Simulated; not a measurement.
# Which axis? Three views of BaTiO₃

BaTiO₃ (space group R3m, No. 160), a = 5.576 Å and c = 6.841 Å. The picture shows the structure after relaxing cell and atoms with LDA.

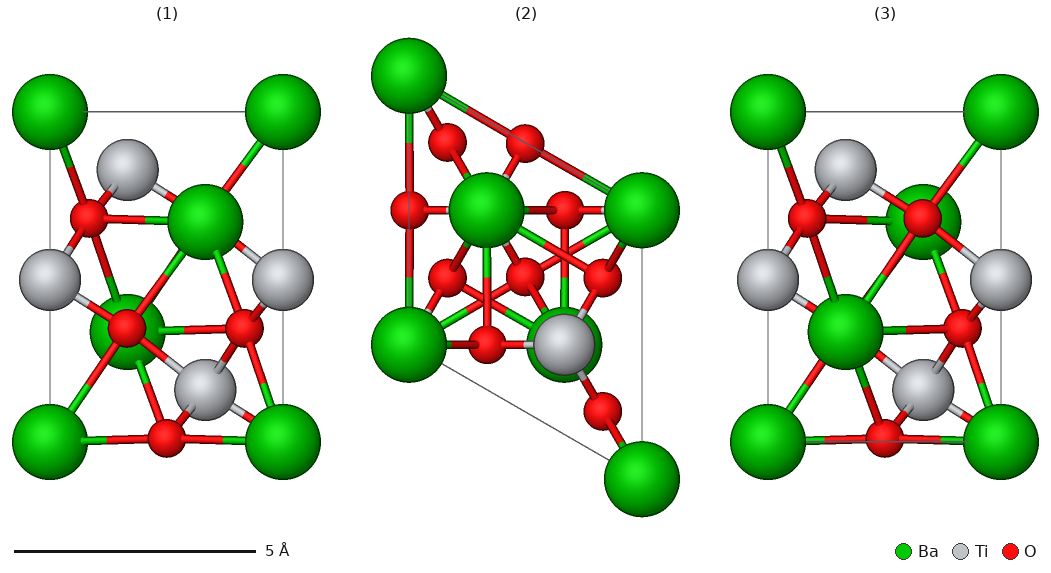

## Read from the plot

1. Which panel looks down c?

## Answers

1. Panel (2). Down c the outline of a hexagonal cell is a rhombus with angles of 60° and 120°, 5.58 Å on a side. The other two show rectangles of 4.83 by 6.84 Å, since a and b make an angle of 120° and so one of them is seen foreshortened.

Atoms that lie behind one another merge in such a view: the 25 balls drawn show at 16 places down a, 16 places down b and 15 places down c.

Run time: 19 s on 4 threads of Arm Neoverse N1, shared host (cell relaxation, LDA, BaTiO3, 5 atoms, k-mesh 6×6×6, cutoff 420 eV).
